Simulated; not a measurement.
# TiAl: a line through an energy map

How does the energy of TiAl (Pm-3m, No. 221; 2 atoms in the cell) vary with c/a of the conventional cell, at volume per atom = 16.98 Å³?

Method: DFT PBEsol, scalar-relativistic, plane waves, PAW.

24 further runs of the same task are left out: 24 set aside as unsound or not needed.

## (1) Starting point

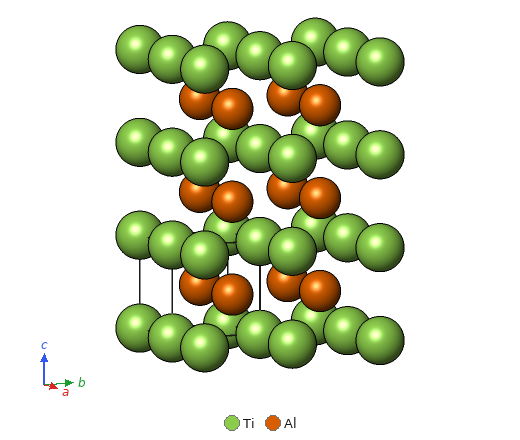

Start, viewed slightly off an axis; titanium green, aluminium orange. 2×2×3 cells are drawn. Atoms on the faces are drawn again on the opposite ones.

Structure file:

```cif
data_structure
_symmetry_space_group_name_H-M 'Pm-3m'
_symmetry_Int_Tables_number 221
_cell_length_a 3.1564
_cell_length_b 3.1564
_cell_length_c 3.1564
_cell_angle_alpha 90.000
_cell_angle_beta 90.000
_cell_angle_gamma 90.000
_cell_volume 31.45
loop_
_atom_site_label
_atom_site_type_symbol
_atom_site_symmetry_multiplicity
_atom_site_Wyckoff_symbol
_atom_site_fract_x
_atom_site_fract_y
_atom_site_fract_z
_atom_site_occupancy
Ti1 Ti 1 a 0.00000 0.00000 0.00000 1
Al1 Al 1 b 0.50000 0.50000 0.50000 1
```

It goes back to an entry of the Materials Project, which need not be the stable form.

This cell was relaxed beforehand with the same method: volume 15.72 Å³/atom, gap on the mesh none (metal).

## (2) The scan

The energy is mapped over volume and the cell's shape.

The axes are (1) volume per atom: 7 values from 14.46 to 16.98 Å³; (2) c/a of the conventional cell: 9 values from 0.870 to 1.518.

Nothing else is relaxed (symmetry fixes all fractional coordinates). Energies count from the relaxed crystal. Points are written as (first, second).

## (3) Point (16.98 Å³, 0.870)

The input, input.yaml:

```yaml
crystal:
  lattice:
    - [3.3920173076, 0.0, 0.0]
    - [0.0, 3.3920173076, 0.0]
    - [0.0, 0.0, 2.9517334611]
  atoms:
    - { symbol: Ti, position: [0.0, 0.0, 0.0] }
    - { symbol: Al, position: [0.5, 0.5, 0.5] }
basis:
  ecutwfc: 520.0
kpoints:
  mp_grid: { grid: [16, 16, 16] }
hamiltonian:
  xc: pbesol
scf:
  occupations: { method: gaussian, width: 0.15 }
output:
  forces: true
  stress: true
  eigenvalues: true
```

Launch:

```console
$ dft run input.yaml --threads 1 --pin off --max-ram 2048MiB --backend cpu --events-out ev --progress --plain --runs-dir out
```

Standard output, cut to the lines that bear on the results:

```text
Warning: RAYON_NUM_THREADS=1 ignored (pool sized by the plan → 1); use --threads N
[...]
Pseudopotentials: kind: paw
Pseudopotential: Ti, paw, valence charge 12, recommended cutoff 420 eV (normal), Ti.paw
Pseudopotential: Al, paw, valence charge 3, recommended cutoff 420 eV (normal), Al.paw
Functional definition: PBEsol
[...]
Crystal: 2 atoms, lattice volume = 33.962 Å³
Basis set: ecut = 520 eV, 923 PW (Γ), exchange–correlation on 54×54×48 points (8 copies of the dense FFT grid, shifted against one another)
Bands: 12, of which v1, the nominal top of the filled ones, is band 8 counted from 1 (7 counted from 0)
Symmetry: 16 space group operations
Space group: P4/mmm (ITA 123), of the structure as read, at distance tolerance 3.2e-5 Å
k-points: 405 of 4096
[...]
SCF iter   1: F=—  HF=-2998.963323 eV  |F-HF|=—  |Δ(HF+E_count)|=         —  Δρ=4.03e-3  dr2=4.29e-3  ethr=1.77e-3  ⟨swp⟩=5.0  Hψ=24359  notcnv=0
[...]
SCF iter   6: F=-2998.962363 eV  HF=-2998.962363 eV  |F-HF|=7.55e-11  |Δ(HF+E_count)|=   5.79e-8  Δρ=2.02e-6  dr2=7.35e-10  ethr=6.67e-10  ⟨swp⟩=4.0  Hψ=13727  notcnv=0
the search or the solves at the SCF's close seem to have found levels that the self-consistency loop had missed (the run counts 1). By its estimate they hold under 1e-12 electrons; where the run keeps them, the occupations were computed again with them
[...]
SCF converged after 6 iterations
Free energy (F): -2998.962363 eV
[...]
E sigma→0 (E₀):  -2998.945992 eV
Entropy (-TS):   -0.032742 eV (-16.371 meV/atom)
Fermi energy:    10.552126 eV
[...]
--- Forces (eV/Å), atoms counted from 1 ---
  atom   1  Ti     0.00000000     0.00000000     0.00000000
  atom   2  Al     0.00000000    -0.00000000    -0.00000000
[...]
--- Stress (GPa, compression-positive) ---
       -6.837782       0.000000       0.000000
        0.000000      -6.837782       0.000000
        0.000000       0.000000      -8.007932
  P = ⅓ Tr σ = -7.2278 GPa (-72.278 kbar)
--- Band table (eV; the first three rows and the last of 405) ---
  k-point 0: bands = ["-46.1107", "-22.4813", "-22.4813", "-22.2610", "1.6026", "9.1552", "9.3821", "11.8655", "12.6225", "12.6225", "13.6168", "13.6168"]
[...]
```

Run time: 14 s. Hardware: 1 thread of Arm Neoverse V2, shared host; peak memory 0.48 GiB.

On the map this point reads 18 meV/atom.

## (4) Changing settings: occupations.method methfessel_paxton, occupations.width 0.025, preconditioner resta

input.yaml, as its differences from that of step 3:

```diff
@@ -15,6 +15,7 @@
 scf:
-  occupations: { method: gaussian, width: 0.15 }
+  occupations: { method: methfessel_paxton, width: 0.025 }
+  mixing: { preconditioner: resta }
 output:
   forces: true
+  eigenvalues: true
   stress: true
-  eigenvalues: true
```

Launch:

```console
$ dft run input.yaml --threads 1 --pin off --max-ram 2048MiB --backend cpu --events-out ev --progress --plain --runs-dir out
```

Standard output, cut to the lines that bear on the results:

```text
Warning: RAYON_NUM_THREADS=1 ignored (pool sized by the plan → 1); use --threads N
[...]
[... 4 set-up lines as earlier in the session ...]
[...]
Crystal: 2 atoms, lattice volume = 33.962 Å³
Basis set: ecut = 520 eV, 923 PW (Γ), exchange–correlation on 54×54×48 points (8 copies of the dense FFT grid, shifted against one another)
Bands: 12, of which v1, the nominal top of the filled ones, is band 8 counted from 1 (7 counted from 0)
[... 2 set-up lines as earlier in the session ...]
k-points: 405 of 4096
[...]
SCF iter   1: F=—  HF=-2998.945773 eV  |F-HF|=—  |Δ(HF+E_count)|=         —  Δρ=3.90e-3  dr2=4.43e-3  ethr=1.77e-3  ⟨swp⟩=5.1  Hψ=24739  notcnv=0
[...]
SCF converged after 7 iterations
Stability not checked: this state was not tested for a lower state beside it, because cold or Methfessel-Paxton smearing, or corrected tetrahedra, fill the levels in a way that the test cannot read (fill_not_monotonic; see scf.lower_state_search)
Free energy (F): -2998.944761 eV
[...]
E sigma→0 (E₀):  -2998.944736 eV
Entropy (-TS):   -0.000100 eV (-0.050 meV/atom)
Fermi energy:    10.564535 eV
[...]
--- Forces (eV/Å), atoms counted from 1 ---
  atom   1  Ti    -0.00000000     0.00000000     0.00000000
  atom   2  Al    -0.00000000    -0.00000000    -0.00000000
[...]
--- Stress (GPa, compression-positive) ---
       -6.856288       0.000000       0.000000
        0.000000      -6.856288       0.000000
        0.000000       0.000000      -8.298188
  P = ⅓ Tr σ = -7.3369 GPa (-73.369 kbar)
--- Band table (eV; the first three rows and the last of 405) ---
  k-point 0: bands = ["-46.1091", "-22.4785", "-22.4785", "-22.2617", "1.6023", "9.1570", "9.3822", "11.8682", "12.6232", "12.6232", "13.6163", "13.6163"]
[...]
```

It took 16 s on 1 thread of Arm Neoverse V2, shared host; peak memory 0.47 GiB.

```csv
run,ending,energy change,pressure (GPa),gap (eV),force (eV/Å),cycles,time
step 3,converged,0,-7.2,0.00,0.00,6,14 s
variant,converged,+0.6 meV/atom (σ→0),-7.3,0.00,0.00,7,16 s
```

Changing the smearing and mixing moves the energy by +0.6 meV/atom (σ→0 values). Cost: 7 SCF cycles against 6.

## (5) Grid point (16.98 Å³, 0.933)

input.yaml, as its differences from that of step 3:

```diff
@@ -2,5 +2,5 @@
   lattice:
-    - [3.3920173076, 0.0, 0.0]
-    - [0.0, 3.3920173076, 0.0]
-    - [0.0, 0.0, 2.9517334611]
+    - [3.3143744577, 0.0, 0.0]
+    - [0.0, 3.3143744577, 0.0]
+    - [0.0, 0.0, 3.0916484942]
   atoms:
```

Launch:

```console
$ dft run input.yaml --threads 1 --pin off --max-ram 2048MiB --backend cpu --events-out ev --progress --plain --runs-dir out
```

Standard output, cut to the lines that bear on the results:

```text
Warning: RAYON_NUM_THREADS=1 ignored (pool sized by the plan → 1); use --threads N
[...]
[... 4 set-up lines as earlier in the session ...]
[...]
Crystal: 2 atoms, lattice volume = 33.962 Å³
Basis set: ecut = 520 eV, 907 PW (Γ), exchange–correlation on 50×50×48 points (8 copies of the dense FFT grid, shifted against one another)
Bands: 12, of which v1, the nominal top of the filled ones, is band 8 counted from 1 (7 counted from 0)
[... 2 set-up lines as earlier in the session ...]
k-points: 405 of 4096
[...]
SCF iter   1: F=—  HF=-2998.947949 eV  |F-HF|=—  |Δ(HF+E_count)|=         —  Δρ=3.77e-3  dr2=7.59e-3  ethr=1.77e-3  ⟨swp⟩=5.0  Hψ=24761  notcnv=0
[...]
SCF iter   6: F=-2998.945627 eV  HF=-2998.945627 eV  |F-HF|=2.14e-9  |Δ(HF+E_count)|=   5.05e-9  Δρ=3.05e-6  dr2=3.26e-9  ethr=2.62e-10  ⟨swp⟩=2.2  Hψ=16350  notcnv=0
[...]
SCF converged after 6 iterations
Free energy (F): -2998.945627 eV
[...]
E sigma→0 (E₀):  -2998.929357 eV
Entropy (-TS):   -0.032540 eV (-16.270 meV/atom)
Fermi energy:    10.596695 eV
[...]
--- Forces (eV/Å), atoms counted from 1 ---
  atom   1  Ti    -0.00000000     0.00000000     0.00000000
  atom   2  Al    -0.00000000    -0.00000000    -0.00000000
[...]
--- Stress (GPa, compression-positive) ---
       -7.030130       0.000000       0.000000
        0.000000      -7.030130       0.000000
        0.000000       0.000000      -8.889388
  P = ⅓ Tr σ = -7.6499 GPa (-76.499 kbar)
--- Band table (eV; the first three rows and the last of 405) ---
  k-point 0: bands = ["-46.1185", "-22.4595", "-22.4595", "-22.3623", "1.6139", "9.2388", "9.3730", "12.0836", "12.4357", "12.4357", "14.1889", "14.1889"]
[...]
```

Wall time 11 s (1 thread of Arm Neoverse V2, shared host); peak memory 0.47 GiB.

On the map this point reads 27 meV/atom.

## (6) Grid point (16.98 Å³, 1.000)

input.yaml, as its differences from that of step 5:

```diff
@@ -2,5 +2,5 @@
   lattice:
-    - [3.3143744577, 0.0, 0.0]
-    - [0.0, 3.3143744577, 0.0]
-    - [0.0, 0.0, 3.0916484942]
+    - [3.2384044372, 0.0, 0.0]
+    - [0.0, 3.2384044372, 0.0]
+    - [0.0, 0.0, 3.2384044372]
   atoms:
```

Launch:

```console
$ dft run input.yaml --threads 1 --pin off --max-ram 2048MiB --backend cpu --events-out ev --progress --plain --runs-dir out
```

Standard output, cut to the lines that bear on the results:

```text
[...]
SCF converged after 6 iterations
Free energy (F): -2998.933691 eV
[...]
E sigma→0 (E₀):  -2998.918433 eV
Entropy (-TS):   -0.030517 eV (-15.258 meV/atom)
Fermi energy:    10.626672 eV
[...]
--- Forces (eV/Å), atoms counted from 1 ---
  atom   1  Ti     0.00000000    -0.00000000     0.00000000
  atom   2  Al     0.00000000    -0.00000000    -0.00000000
[...]
--- Stress (GPa, compression-positive) ---
       -7.784214      -0.000000       0.000000
        0.000000      -7.784214       0.000000
        0.000000       0.000000      -7.784214
  P = ⅓ Tr σ = -7.7842 GPa (-77.842 kbar)
--- Band table (eV; the first three rows and the last of 165) ---
  k-point 0: bands = ["-46.1246", "-22.4363", "-22.4363", "-22.4363", "1.6172", "9.3172", "9.3172", "12.2988", "12.2988", "12.2988", "14.7844", "14.7844"]
[...]
```

Wall time 4.9 s (1 thread of Arm Neoverse V2, shared host); peak memory 0.36 GiB.

That is 32 meV/atom from the zero.

## (7) Point (16.98 Å³, 1.072)

input.yaml, as its differences from that of step 6:

```diff
@@ -2,5 +2,5 @@
   lattice:
-    - [3.2384044372, 0.0, 0.0]
-    - [0.0, 3.2384044372, 0.0]
-    - [0.0, 0.0, 3.2384044372]
+    - [3.1642162564, 0.0, 0.0]
+    - [0.0, 3.1642162564, 0.0]
+    - [0.0, 0.0, 3.3920398269]
   atoms:
```

Launch:

```console
$ dft run input.yaml --threads 1 --pin off --max-ram 2048MiB --backend cpu --events-out ev --progress --plain --runs-dir out
```

Standard output, cut to the lines that bear on the results:

```text
[...]
SCF converged after 6 iterations
Free energy (F): -2998.958292 eV
[...]
E sigma→0 (E₀):  -2998.942457 eV
Entropy (-TS):   -0.031670 eV (-15.835 meV/atom)
Fermi energy:    10.587934 eV
[...]
--- Forces (eV/Å), atoms counted from 1 ---
  atom   1  Ti    -0.00000000     0.00000000     0.00000000
  atom   2  Al     0.00000000    -0.00000000    -0.00000000
[...]
--- Stress (GPa, compression-positive) ---
       -9.436461       0.000000       0.000000
        0.000000      -9.436461       0.000000
        0.000000       0.000000      -4.359977
  P = ⅓ Tr σ = -7.7443 GPa (-77.443 kbar)
--- Band table (eV; the first three rows and the last of 405) ---
  k-point 0: bands = ["-46.1191", "-22.4812", "-22.4014", "-22.4014", "1.6135", "9.2221", "9.3917", "12.2181", "12.2181", "12.5188", "13.6328", "15.4057"]
[...]
```

Wall time 13 s (1 thread of Arm Neoverse V2, shared host); peak memory 0.47 GiB.

That is 20 meV/atom from the zero.

## (8) Point (16.98 Å³, 1.149)

input.yaml, as its differences from that of step 7:

```diff
@@ -2,5 +2,5 @@
   lattice:
-    - [3.1642162564, 0.0, 0.0]
-    - [0.0, 3.1642162564, 0.0]
-    - [0.0, 0.0, 3.3920398269]
+    - [3.0917132944, 0.0, 0.0]
+    - [0.0, 3.0917132944, 0.0]
+    - [0.0, 0.0, 3.552996918]
   atoms:
```

Launch:

```console
$ dft run input.yaml --threads 1 --pin off --max-ram 2048MiB --backend cpu --events-out ev --progress --plain --runs-dir out
```

Standard output, cut to the lines that bear on the results:

```text
[...]
SCF converged after 6 iterations
Free energy (F): -2999.026971 eV
[...]
E sigma→0 (E₀):  -2999.012014 eV
Entropy (-TS):   -0.029913 eV (-14.957 meV/atom)
Fermi energy:    10.504281 eV
[...]
--- Forces (eV/Å), atoms counted from 1 ---
  atom   1  Ti    -0.00000000     0.00000000     0.00000000
  atom   2  Al     0.00000000     0.00000000     0.00000000
[...]
--- Stress (GPa, compression-positive) ---
      -10.533281       0.000000       0.000000
        0.000000     -10.533281       0.000000
        0.000000       0.000000      -2.149747
  P = ⅓ Tr σ = -7.7388 GPa (-77.388 kbar)
--- Band table (eV; the first three rows and the last of 405) ---
  k-point 0: bands = ["-46.1230", "-22.5284", "-22.3691", "-22.3691", "1.6002", "9.0894", "9.4550", "12.1780", "12.1780", "12.5992", "12.7334", "16.0508"]
[...]
```

Wall time 9.5 s (1 thread of Arm Neoverse V2, shared host); peak memory 0.47 GiB.

Energy on the map's scale: −14 meV/atom.

## (9) Point (16.98 Å³, 1.232)

input.yaml, as its differences from that of step 8:

```diff
@@ -2,5 +2,5 @@
   lattice:
-    - [3.0917132944, 0.0, 0.0]
-    - [0.0, 3.0917132944, 0.0]
-    - [0.0, 0.0, 3.552996918]
+    - [3.0208385623, 0.0, 0.0]
+    - [0.0, 3.0208385623, 0.0]
+    - [0.0, 0.0, 3.7216731087]
   atoms:
```

Launch:

```console
$ dft run input.yaml --threads 1 --pin off --max-ram 2048MiB --backend cpu --events-out ev --progress --plain --runs-dir out
```

Standard output, cut to the lines that bear on the results:

```text
Warning: RAYON_NUM_THREADS=1 ignored (pool sized by the plan → 1); use --threads N
[...]
[... 4 set-up lines as earlier in the session ...]
[...]
Crystal: 2 atoms, lattice volume = 33.962 Å³
Basis set: ecut = 520 eV, 901 PW (Γ), exchange–correlation on 48×48×60 points (8 copies of the dense FFT grid, shifted against one another)
Bands: 12, of which v1, the nominal top of the filled ones, is band 8 counted from 1 (7 counted from 0)
[... 2 set-up lines as earlier in the session ...]
k-points: 405 of 4096
[...]
SCF iter   1: F=—  HF=-2999.112031 eV  |F-HF|=—  |Δ(HF+E_count)|=         —  Δρ=3.21e-3  dr2=4.43e-3  ethr=1.77e-3  ⟨swp⟩=5.0  Hψ=24422  notcnv=0
[...]
the search or the solves at the SCF's close seem to have found levels that the self-consistency loop had missed (the run counts 1). By its estimate they hold under 1e-12 electrons; where the run keeps them, the occupations were computed again with them
[...]
SCF converged after 6 iterations
Free energy (F): -2999.110731 eV
[...]
E sigma→0 (E₀):  -2999.098106 eV
Entropy (-TS):   -0.025252 eV (-12.626 meV/atom)
Fermi energy:    10.420915 eV
[...]
--- Forces (eV/Å), atoms counted from 1 ---
  atom   1  Ti    -0.00000000     0.00000000     0.00000000
  atom   2  Al     0.00000000     0.00000000     0.00000000
[...]
--- Stress (GPa, compression-positive) ---
      -10.457831       0.000000       0.000000
        0.000000     -10.457831       0.000000
        0.000000       0.000000      -2.405919
  P = ⅓ Tr σ = -7.7739 GPa (-77.739 kbar)
--- Band table (eV; the first three rows and the last of 405) ---
  k-point 0: bands = ["-46.1396", "-22.5824", "-22.3419", "-22.3419", "1.5751", "8.9291", "9.5005", "11.6674", "12.1770", "12.1770", "12.9397", "16.7192"]
[...]
```

Wall time 13 s (1 thread of Arm Neoverse V2, shared host); peak memory 0.47 GiB.

Energy on the map's scale: −56 meV/atom.

## (10) Grid point (16.98 Å³, 1.321)

input.yaml, as its differences from that of step 9:

```diff
@@ -2,5 +2,5 @@
   lattice:
-    - [3.0208385623, 0.0, 0.0]
-    - [0.0, 3.0208385623, 0.0]
-    - [0.0, 0.0, 3.7216731087]
+    - [2.9516375494, 0.0, 0.0]
+    - [0.0, 2.9516375494, 0.0]
+    - [0.0, 0.0, 3.8982277114]
   atoms:
```

Launch:

```console
$ dft run input.yaml --threads 1 --pin off --max-ram 2048MiB --backend cpu --events-out ev --progress --plain --runs-dir out
```

Standard output, cut to the lines that bear on the results:

```text
[...]
SCF converged after 6 iterations
Free energy (F): -2999.178327 eV
[...]
E sigma→0 (E₀):  -2999.167131 eV
Entropy (-TS):   -0.022394 eV (-11.197 meV/atom)
Fermi energy:    10.360575 eV
[...]
--- Forces (eV/Å), atoms counted from 1 ---
  atom   1  Ti    -0.00000000    -0.00000000     0.00000000
  atom   2  Al     0.00000000     0.00000000     0.00000000
[...]
--- Stress (GPa, compression-positive) ---
       -9.556877       0.000000       0.000000
        0.000000      -9.556877       0.000000
        0.000000       0.000000      -4.153050
  P = ⅓ Tr σ = -7.7556 GPa (-77.556 kbar)
--- Band table (eV; the first three rows and the last of 405) ---
  k-point 0: bands = ["-46.1574", "-22.6309", "-22.3100", "-22.3100", "1.5390", "8.7502", "9.5262", "10.8293", "12.2211", "12.2211", "13.1440", "17.0687"]
[...]
```

Run time: 9.5 s. Hardware: 1 thread of Arm Neoverse V2, shared host; peak memory 0.47 GiB.

That is −90 meV/atom from the zero.

## (11) The run at (16.98 Å³, 1.416)

input.yaml, as its differences from that of step 10:

```diff
@@ -2,5 +2,5 @@
   lattice:
-    - [2.9516375494, 0.0, 0.0]
-    - [0.0, 2.9516375494, 0.0]
-    - [0.0, 0.0, 3.8982277114]
+    - [2.884012355, 0.0, 0.0]
+    - [0.0, 2.884012355, 0.0]
+    - [0.0, 0.0, 4.0831846922]
   atoms:
```

Launch:

```console
$ dft run input.yaml --threads 1 --pin off --max-ram 2048MiB --backend cpu --events-out ev --progress --plain --runs-dir out
```

Standard output, cut to the lines that bear on the results:

```text
[...]
SCF converged after 6 iterations
Free energy (F): -2999.214155 eV
[...]
E sigma→0 (E₀):  -2999.203360 eV
Entropy (-TS):   -0.021591 eV (-10.795 meV/atom)
Fermi energy:    10.307043 eV
[...]
--- Forces (eV/Å), atoms counted from 1 ---
  atom   1  Ti    -0.00000000     0.00000000     0.00000000
  atom   2  Al     0.00000000     0.00000000     0.00000000
[...]
--- Stress (GPa, compression-positive) ---
       -8.191741       0.000000       0.000000
        0.000000      -8.191741       0.000000
        0.000000       0.000000      -6.614901
  P = ⅓ Tr σ = -7.6661 GPa (-76.661 kbar)
--- Band table (eV; the first three rows and the last of 405) ---
  k-point 0: bands = ["-46.1744", "-22.6638", "-22.2759", "-22.2759", "1.4948", "8.5544", "9.5211", "10.0802", "12.3090", "12.3090", "13.3423", "16.3200"]
[...]
```

It took 9.8 s on 1 thread of Arm Neoverse V2, shared host; peak memory 0.47 GiB.

On the map this point reads −108 meV/atom.

## (12) The line in numbers

```
c/a of the conventional cell  step  energy (meV/atom)  slope (meV/atom per unit)  pressure (GPa)
                       0.870     3                 18                         95           −7.23
                       0.933     5                 27                        141           −7.65
                       1.000     6                 32                          0           −7.78
                       1.072     7                 20                       −335           −7.74
                       1.149     8                −14                       −515           −7.74
                       1.232     9                −56                       −462           −7.77
                       1.321    10                −90                       −289           −7.76
                       1.416    11               −108                        −79           −7.67
                       1.518     –               −101                        203           −7.63
```

Energies count from the relaxed crystal. Rows without a step come from runs not printed here or follow by symmetry. Slopes come from the forces (and the stress, where the cell changes), not from differences of energies.

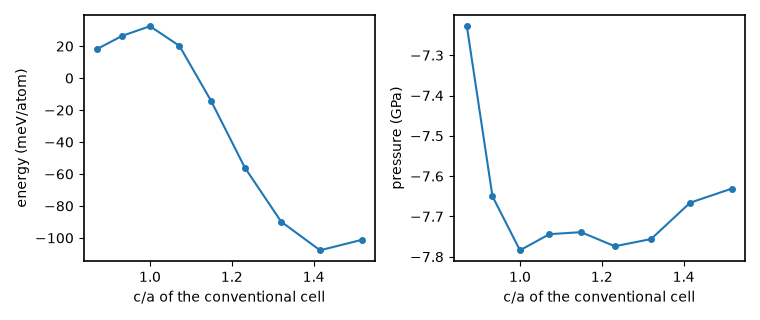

Energy and pressure along the line.

```csv
run,outcome
"step 4, run with occupations.method methfessel_paxton, occupations.width 0.025, preconditioner resta (against step 3)",+0.6 meV/atom
```

In words: Along the line the energy is lowest at 1.416, −108 meV/atom from the zero. A fit to energies and slopes at the lowest point and its two neighbours puts the minimum at 1.4443, with a curvature of about 2900 meV/atom per (unit)². The highest point computed, at 1.000, lies 140 meV/atom above the lowest. This is one cut through a surface in two coordinates; the map's lowest point lies off it.
